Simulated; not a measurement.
# V_O(1) in B₂O₃: formation energy and charge states

An O vacancy (V_O(1)) in B₂O₃ (Cmc2₁), in a supercell of 80 atoms, by PBEsol. The number in brackets tells inequivalent sites apart, in the order of the run's input. Zero on the horizontal axis is the valence edge.

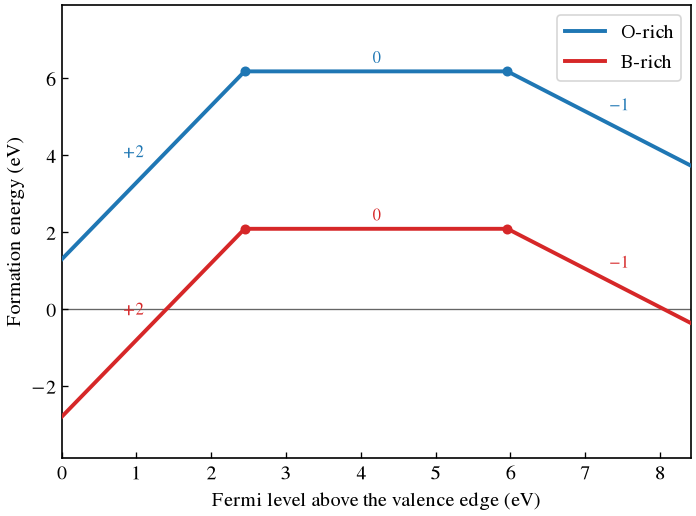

As the Fermi level rises through the gap, the lowest state goes +2 → 0 → −1. The transition levels are ε(+2/0) = 2.45 eV and ε(0/−1) = 5.96 eV above the valence edge. +1 is never the lowest state: the defect goes from +2 straight to 0, which is called negative-U behaviour. Going from O-rich to B-rich conditions lowers all formation energies by 4.09 eV and leaves the transition levels where they are. Under B-rich conditions the energy falls below zero for some positions of the Fermi level, where the crystal would take up the defect by itself. Each limit is set by that element alone; where another compound of these elements is stable, the true range is narrower. Charge states from +2 to −1 were run. Charged states carry corrections for the periodic images and the potential's zero, of up to 0.94 eV. PBEsol gives a gap of 8.41 eV, probably less than the measured one, and it can misplace deep levels by an eV or more.

Unless a measurement is named, the values are calculated.

Wall times in the study that this comes from, which may hold more runs than are used here, all on 2 threads of Arm Neoverse V2, shared host:

| run | level | formula | atoms | charge | k-mesh | cutoff | wall time |
| --- | --- | --- | --- | --- | --- | --- | --- |
| cell relaxation | PBEsol | B2O3 | 10 | 0 | 7×7×7 | 420 eV | 38 s |
| DFPT phonons | PBEsol | B2O3 | 10 | 0 | 6×6×6 | 420 eV | 3.4 min |
| relaxation of atoms | PBEsol, spin-polarised | B32O47 | 79 | -1 | 1×1×1 | 420 eV | 5.7 min |
| relaxation of atoms | PBEsol | B32O47 | 79 | 0 | 1×1×1 | 420 eV | 61 s |
| relaxation of atoms | PBEsol, spin-polarised | B32O47 | 79 | +1 | 1×1×1 | 420 eV | 2.5 min |
| relaxation of atoms | PBEsol | B32O47 | 79 | +2 | 1×1×1 | 420 eV | 77 s |
| relaxation of atoms | PBEsol | B2O3 | 10 | 0 | 2×2×2 | 420 eV | 1.4 s |
| SCF and fields at the nuclei, from a saved state | PBEsol, spin-polarised | B32O47 | 79 | -1 | 1×1×1 | 420 eV | 35 s |
| SCF, from a saved state | PBEsol | B32O47 | 79 | 0 | 1×1×1 | 420 eV | 13 s |
| SCF and fields at the nuclei, from a saved state | PBEsol, spin-polarised | B32O47 | 79 | +1 | 1×1×1 | 420 eV | 35 s |
| SCF, from a saved state | PBEsol | B32O47 | 79 | +2 | 1×1×1 | 420 eV | 13 s |
| SCF and bands | PBEsol | B2O3 | 10 | 0 | 2×2×2 | 420 eV | 27 s |
| place-levels (post-processing) | PBEsol | B32O47 | 79 | 0 | – | – | 0.22 s |

Each time is that of one step. Some steps read the files of earlier runs, which need not all be listed here.
